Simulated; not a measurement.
# From PBE to G0W0: KMgH3 (Pm-3m), part 2 of 2

Wanted: the gap of KMgH3 (Pm-3m) with a many-body correction, and the time that it takes.

PBE, then G0W0 on it, plane waves, PAW. Known limits of the many-body steps: finite bands, screening cutoff and k mesh; no spin-orbit coupling in G0W0.

So far. Step 2 (Bands along the symmetry lines): Over mesh and path the gap is 2.451 eV, from k = (0.000, 0.500, 0.000) to k = (0.500, 0.500, 0.500). The least direct gap found is 4.502 eV, at k = (0.500, 0.500, 0.500).

In doubt: masses and optical values from hybrid runs of this build are listed as unsure (in some of the runs), which bears on the screening that GW takes from such a start.

**3. One-shot GW**

G0W0 replaces the xc potential by a self-energy built once from the orbitals of the start. Levels are corrected in the window of bands that the input names, at points of the mesh.

This step: G0W0 on PBE, plane waves, PAW.

The input, input.yaml:

```yaml
crystal:
  lattice:
    - [4.025, 0.0, 0.0]
    - [0.0, 4.025, 0.0]
    - [0.0, 0.0, 4.025]
  atoms:
    - { symbol: K, position: [0.0, 0.0, 0.0] }
    - { symbol: Mg, position: [0.5, 0.5, 0.5] }
    - { symbol: H, position: [0.0, 0.5, 0.5] }
    - { symbol: H, position: [0.5, 0.0, 0.5] }
    - { symbol: H, position: [0.5, 0.5, 0.0] }
kpoints:
  mp_grid: { grid: [4, 4, 4] }
hamiltonian:
  xc: pbe
scf:
  occupations: { method: fixed }
gw:
  n_empty_bands: 418
  ecut_chi: 200.0
  qp_bands: [v2, c2]
  qp_kpoints: band_edges
  screening: { model: contour_deformation }
```

The run is started by

```
$ dft run input.yaml --threads 3 --pin off --max-ram 64512MiB --backend cuda --events-out ev --progress --plain --runs-dir out --devices 1 --max-vram 24GiB  # rebuilt from the run's record
```

Numbers of over 12 decimals in the logs are rounded to 6 here.

Log:

```text
GPUs: using 1 of 1 available (devices: 1).
[...]
GPU FFT provider: cuFFT
GPU libraries: cuBLAS 13.8.2, cuFFT 12.4.0, cuSOLVER 12.3.4
Crystal: 5 atoms, lattice volume = 65.208 Å³
Basis set: ecut = 420 eV, 1309 PW (Γ)
Bands: 16, of which v1, the nominal top of the filled ones, is band 11 counted from 1 (10 counted from 0)
Symmetry: 48 space group operations
[...]
k-points: 10 of 64
[...]
GPU buffer pool allocated for 19683 grid points (all kernels)
[...]
SCF iter   1: F=—  HF=-3510.504026 eV  |F-HF|=—  |Δ(HF+E_count)|=         —  Δρ=4.27e-4  dr2=5.60e-5  ethr=1.77e-3  ⟨swp⟩=4.0  Hψ=743  notcnv=0  defer=22
[...]
SCF iter   6: F=-3510.503301 eV  HF=-3510.503301 eV  |F-HF|=2.27e-12  |Δ(HF+E_count)|=  9.95e-10  Δρ=3.17e-7  dr2=3.62e-11  ethr=1.11e-11  ⟨swp⟩=5.8  Hψ=876  notcnv=0
SCF 1 converged in 6 iterations: F = -3510.503301 eV  dr2 = 3.62e-11
[...]
NSCF: frozen V_eff on 10 k-points, pencils in batches of 32, up to order 64
the band table was solved once the SCF had ended and its energy, with any forces and stress, was formed, with the checks that follow a solve (837 applications of the Hamiltonian). They found nothing against the state; the energy, forces and stress were not computed again (output.eigenvalues in the input reference)
[...]
NSCF: frozen V_eff on 10 k-points
G₀W₀ screening: q 1/10
[... further progress lines ...]
SCF converged after 6 iterations
Free energy (F): -3510.503301 eV
[...]
Internal energy: -3510.503301 eV  (E = F + TS)
E sigma→0 (E₀):  -3510.503301 eV
Fermi energy:    3.038715 eV
[...]
--- Band table (eV; the first three rows and the last of 10) ---
  k-point 0: bands = [... 7 lower, -9.3418, -2.3816, 2.5985, 2.5985, 8.9036, 8.9036, 8.9036, 11.2060, ... 1 higher]
  k-point 1: bands = [... 7 lower, -9.3317, -1.8138, 1.7102, 2.8024, 8.6970, 8.6970, 9.3392, 9.9632, ... 1 higher]
  k-point 2: bands = [... 7 lower, -9.3216, -0.7404, 0.3304, 3.0387, 8.4795, 8.4795, 9.0071, 10.6329, ... 1 higher]
  k-point 9: bands = [... 7 lower, -9.4759, 0.9876, 0.9876, 0.9876, 5.4894, 8.7928, 8.7928, 8.7928, ... 1 higher]
--- G₀W₀: contour deformation, 7 samples at zero and on the imaginary axis and 1 off it, 64 q-points, 418 empty bands' worth ---
  eigenvalues of the whole cell's RPA ε∞ on this k-mesh (on a slab, of 1 + 4πα/V) = 3.2705, 3.2705, 3.2705; static W/v taken at q = 0 is 0.305765
  bands read: the sum over 429 bands ends inside a degenerate multiplet in 3 slots, whose members it reads at an even weight; the widest, k=9: bands 428 to 430 (counted from 1) at 2/3 each
  gw.qp_kpoints: band_edges: 7 of 10 stored k-points solved, in 1 pass; an edge of the gap read off the rows below is read off those points alone
    valence top: of the k-points left out ik 4 came nearest to being solved in a further pass, in band 11 (counted from 1, as in the quasiparticle table): it holds the edge there only if its correction is more favourable than any solved in that band by at least 0.845 eV; those differ by 0.069 eV
    conduction bottom: of the k-points left out ik 7 came nearest to being solved in a further pass, in band 12 (counted from 1, as in the quasiparticle table): it holds the edge there only if its correction is more favourable than any solved in that band by at least 1.811 eV; those differ by 0.304 eV
    ik  band        ε_KS         Σx   Σc(E_QP)       V_xc       Z   E_QP_lin       E_QP  E_QP is
     0    10      2.5985   -14.3703     1.9438   -10.9161  0.7681     1.0515     1.0881  root
     0    11      2.5985   -14.3703     1.9438   -10.9161  0.7681     1.0515     1.0881  root
     0    12      8.9036    -4.7368    -3.9080    -9.3044  0.8015     9.5697     9.5632  root
     0    13      8.9036    -4.7368    -3.9080    -9.3044  0.8015     9.5697     9.5632  root
     1    10      1.7102   -14.6002     2.2225   -10.8506  0.7603     0.1394     0.1830  root
     1    11      2.8024   -14.4818     1.8857   -11.0865  0.7694     1.2578     1.2927  root
     1    12      8.6970    -4.7009    -3.9604    -9.4499  0.8043     9.4945     9.4856  root
     1    13      8.6970    -4.7009    -3.9604    -9.4499  0.8043     9.4945     9.4856  root
     2    10      0.3304   -14.5478     2.7246   -10.2830  0.7414    -1.2705    -1.2099  root
     2    11      3.0387   -14.6877     1.8495   -11.3200  0.7700     1.4867     1.5206  root
     2    12      8.4795    -4.6414    -3.9776    -9.5001  0.8074     9.3714     9.3606  root
     2    13      8.4795    -4.6414    -3.9776    -9.5001  0.8074     9.3714     9.3606  root
     5    10      1.1421   -15.3767     2.5364   -11.2612  0.7523    -0.4890    -0.4371  root
     5    11      1.1421   -15.3767     2.5364   -11.2612  0.7523    -0.4890    -0.4371  root
     5    12      6.7453    -3.9094    -3.6391    -8.1252  0.8232     7.3258     7.3221  root
     5    13      9.2956    -5.9338    -4.1158   -10.7476  0.7813    10.0024     9.9936  root
     6    10      1.7631   -14.7623     2.2447   -10.9765  0.7600     0.1783     0.2220  root
     6    11      1.7631   -14.7623     2.2447   -10.9765  0.7600     0.1783     0.2220  root
     6    12      6.8795    -4.7806    -3.6331    -9.0477  0.8156     7.5180     7.5134  root
     6    13      9.4083    -4.2408    -4.1385    -9.2647  0.8054    10.3059    10.2936  root
     8    10      1.0660   -15.1070     2.5475   -10.9879  0.7509    -0.5583    -0.5056  root
     8    11      1.0660   -15.1070     2.5475   -10.9879  0.7509    -0.5583    -0.5056  root
     8    12      6.8944    -5.7848    -3.6182   -10.0271  0.8051     7.5230     7.5185  root
     8    13      7.5867    -4.1099    -3.7533    -8.4515  0.8175     8.1792     8.1750  root
     9    10      0.9876   -14.8320     2.5586   -10.7100  0.7495    -0.6292    -0.5758  root
     9    11      0.9876   -14.8320     2.5586   -10.7100  0.7495    -0.6292    -0.5758  root
     9    12      5.4894    -5.6909    -3.4069    -9.7107  0.8142     6.1061     6.1024  root
     9    13      8.7928    -4.2929    -3.8876    -8.7331  0.8067     9.3498     9.3454  root
```

Wall time 7.5 s (1 × NVIDIA H100 80GB HBM3 (shared by 3 runs) with 3 threads of AMD EPYC 7R13 (Zen 3), shared host); peak memory 1.4 GiB.

Numbers from this step:

```
bands summed                                    : 429
RPA ε∞ on this mesh (eigenvalues)               : 3.270, 3.270, 3.270
plane waves in the screening matrix             : 437
q-points in the mesh                            : 64
G0W0 gap over the corrected points              : 4.582 eV
k of the valence top                            : 0, 0, -0.5
k of the conduction bottom                      : -0.5, -0.5, -0.5
starting gap on the mesh                        : 2.451 eV
Z at the valence top                            : 0.7700
Z at the conduction bottom                      : 0.8142
least direct G0W0 gap over the corrected points : 6.678 eV
```

Over 7 of 10 irreducible mesh points the G0W0 gap is 4.582 eV, from k = (0.000, 0.000, -0.500) to k = (-0.500, -0.500, -0.500). The PBE gap of this run on the mesh is 2.451 eV. The two states that bound the G0W0 gap lie that far apart at the start, so the correction of the gap is 4.582 − 2.451 = +2.131 eV. The start of this run differs from the step before in mesh (6×6×6 and 4×4×4).

Labels follow the order of the start: v1 is the top filled band, c1 the lowest empty one; levels that stay degenerate share a row, the window can cut a multiplet, doubted levels are not marked in this list, bands outside the window were not corrected, and the list may be a part of the corrected levels. The levels before and after the correction (eV, zero at the valence-band top of each column):

|  | conduction bottom | valence top |
| --- | --- | --- |
| Kohn-Sham | 2.45 | 0.00 |
| G0W0 | 4.58 | 0.00 |

|  | level | occupation | energy (eV) |
| --- | --- | --- | --- |
| Kohn-Sham | (0 0 -0.5) v2 | 2 | -2.708 |
| Kohn-Sham | (0 0 -0.5) v1 | 2 | 0.000 |
| Kohn-Sham | (0 0 -0.5) c1-c2 | 0 | 5.441 |
| Kohn-Sham | (-0.5 -0.5 -0.5) v2-v1 | 2 | -2.051 |
| Kohn-Sham | (-0.5 -0.5 -0.5) c1 | 0 | 2.451 |
| Kohn-Sham | (-0.5 -0.5 -0.5) c2 | 0 | 5.754 |
| G0W0 | (0 0 -0.5) v2 | 2 | -2.730 |
| G0W0 | (0 0 -0.5) v1 | 2 | 0.000 |
| G0W0 | (0 0 -0.5) c1-c2 | 0 | 7.840 |
| G0W0 | (-0.5 -0.5 -0.5) v2-v1 | 2 | -2.096 |
| G0W0 | (-0.5 -0.5 -0.5) c1 | 0 | 4.582 |
| G0W0 | (-0.5 -0.5 -0.5) c2 | 0 | 7.825 |

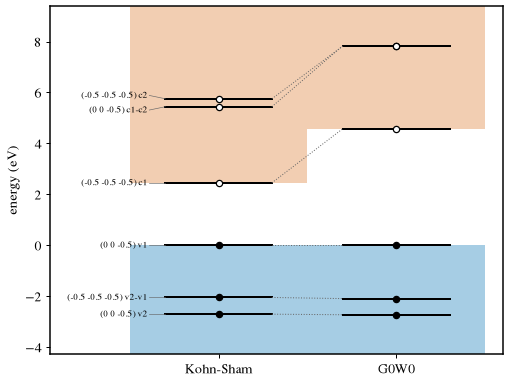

Levels before and after the correction. Shaded: valence and conduction bands. Filled marks are occupied levels, open marks empty ones.

The parts of the quasiparticle energy for the two states that bound the G0W0 gap, in eV on the run's own scale (QP = start + Σx + Σc − Vxc, with Σc at the quasiparticle energy):

| edge | k | band | start | Σx | Σc | Vxc | Z | QP |
| --- | --- | --- | --- | --- | --- | --- | --- | --- |
| valence top | (0.000, 0.000, -0.500) | 11 | 3.039 | −14.688 | 1.849 | −11.320 | 0.770 | 1.521 |
| conduction bottom | (-0.500, -0.500, -0.500) | 12 | 5.489 | −5.691 | −3.407 | −9.711 | 0.814 | 6.102 |

**4. Side by side**

Each gap is the least one over the points named; times are wall times on shared hosts, not benchmarks. A G0W0 time includes the run's own self-consistent start. Rows marked * are further runs, not shown as steps, whose inputs differ from the G0W0 step on the same start in the columns given; solver thresholds can differ too. Symmetry makes (0.000, 0.500, 0.000) and (0.000, 0.000, -0.500) one point. Symmetry makes (0.500, 0.500, 0.500) and (-0.500, -0.500, -0.500) one point.

| level | mesh | files, cutoff | bands summed, screening | points | gap (eV) | valence top | conduction bottom | least direct gap (eV) | time |
| --- | --- | --- | --- | --- | --- | --- | --- | --- | --- |
| PBE | 6×6×6 | soft_2 PAW, 420 eV | - | mesh and path | 2.451 | (0.000, 0.500, 0.000) | (0.500, 0.500, 0.500) | 4.502 | 2.2 s |
| G0W0@PBE* | 4×4×4 | soft_2 PAW, 420 eV | 79, 60 eV | 7 of 10 irreducible mesh points | 4.334 | (0.000, 0.000, -0.500) | (-0.500, -0.500, -0.500) | 6.562 | 3.2 s |
| G0W0@PBE* | 4×4×4 | soft_2 PAW, 420 eV | 205, 120 eV | 7 of 10 irreducible mesh points | 4.489 | (0.000, 0.000, -0.500) | (-0.500, -0.500, -0.500) | 6.626 | 5.2 s |
| G0W0@PBE | 4×4×4 | soft_2 PAW, 420 eV | 429, 200 eV | 7 of 10 irreducible mesh points | 4.582 | (0.000, 0.000, -0.500) | (-0.500, -0.500, -0.500) | 6.678 | 7.5 s |
| G0W0@PBE* | 4×4×4 | soft_2 PAW, 420 eV | 429, 200 eV, plasmon pole | 7 of 10 irreducible mesh points | 4.586 | (0.000, 0.000, -0.500) | (-0.500, -0.500, -0.500) | 6.770 | 8.6 s |

**5. Outcome**

| Property | Result |
| --- | --- |
| PBE gap over mesh and path | 2.451 eV, from k = (0.000, 0.500, 0.000) to k = (0.500, 0.500, 0.500) |
| G0W0@PBE gap over 7 of 10 irreducible mesh points | 4.582 eV, from k = (0.000, 0.000, -0.500) to k = (-0.500, -0.500, -0.500) |
| GW settings | 4×4×4 mesh, 418 empty bands, screening to 200 eV |
| known limits | finite bands, screening cutoff and k mesh; no spin-orbit coupling in G0W0 |

**Reading.** Over 7 of 10 irreducible mesh points the G0W0 gap is 4.582 eV, from k = (0.000, 0.000, -0.500) to k = (-0.500, -0.500, -0.500). The PBE gap of this run on the mesh is 2.451 eV. The two states that bound the G0W0 gap lie that far apart at the start, so the correction of the gap is 4.582 − 2.451 = +2.131 eV. The valence state moves by 1.521 − 3.039 = −1.518 eV and the conduction state by 6.102 − 5.489 = +0.613 eV, on the run's own scale; with 79 bands the edge states move by −1.098 and +0.785 eV, so the split between the edges depends on the bands and cutoff. Both edges that PBE shows over mesh and path lie at k points where levels were corrected. Levels at other points were not corrected, so a lower G0W0 gap elsewhere in the zone is not ruled out. From 79 bands and 60 eV to 429 bands and 200 eV the gap moves by 4.582 − 4.334 = +0.248 eV (rung by rung 4.334, 4.489, 4.582 eV); bands and screening cutoff rise together, so their parts are not told apart. A line in one over the bands through the two highest rungs gives 4.582 + (4.582 − 4.489) × 205 / (429 − 205) = 4.667 eV, and through the pair below 4.489 + (4.489 − 4.334) × 79 / (205 − 79) = 4.586 eV. The two differ by 0.081 eV, not under the 0.030 eV asked, so the law does not hold well over these rungs and the limit is not known. With the plasmon pole model in place of the contour deformation model and all else as in the G0W0@PBE row with 429 bands, the gap differs by 4.586 − 4.582 = +0.004 eV. G0W0 on other starts in this series, not shown as steps and not all at these settings: 5.019 eV on r2SCAN (4×4×4, soft_2 PAW, 429 bands, 200 eV) and 5.206 eV on HSE06 (4×4×4, soft_2 PAW, 429 bands, 200 eV). The G0W0 runs are scalar-relativistic. This is the ideal cubic cell; tilts or off-centring, which many perovskites show locally, are not in it. No pair of G0W0 runs that differ in the mesh alone is shown (4×4×4 is a supercell whose nearest images lie 16 Å apart), so the error from the mesh is not known here. G0W0@PBE runs of this series with other atomic data on the same mesh, not shown as steps, give 4.603 eV (hard PAW, 800 eV, 631 bands, screening to 260 eV); where bands and cutoffs differ too, the part of the files is not isolated.

[Paths, hosts, dates, memory and timing lines, banners, echoed tables and standing remarks are left out of the program output.]

[Logs are printed without paths, hosts, clocks, repeated set-up lines and the standing remarks that a program may print on its own settings, such as how far it seeks lower states.]

[Runs of the session that timed out or met a known fault of the program may be left out.]

[Cells called generated may have been cut or substituted from an entry of the Crystallography Open Database or the Materials Project.]

[Hosts, paths, dates, database ids (printed as entryN), source tags and the programs' standing remarks are cut or masked in the printed files.]

[Where an RPA ε∞ is given, it is that of the G0W0 mesh and is not shown converged in it. Names of k-points follow the symmetry that the program found, which can be lower than the space group named. Band edges on a path are those of the sampled points; other points can move an edge, and change direct to indirect where valleys lie close.]

[Hybrid gaps are those of their k-mesh and are not shown converged in it.]
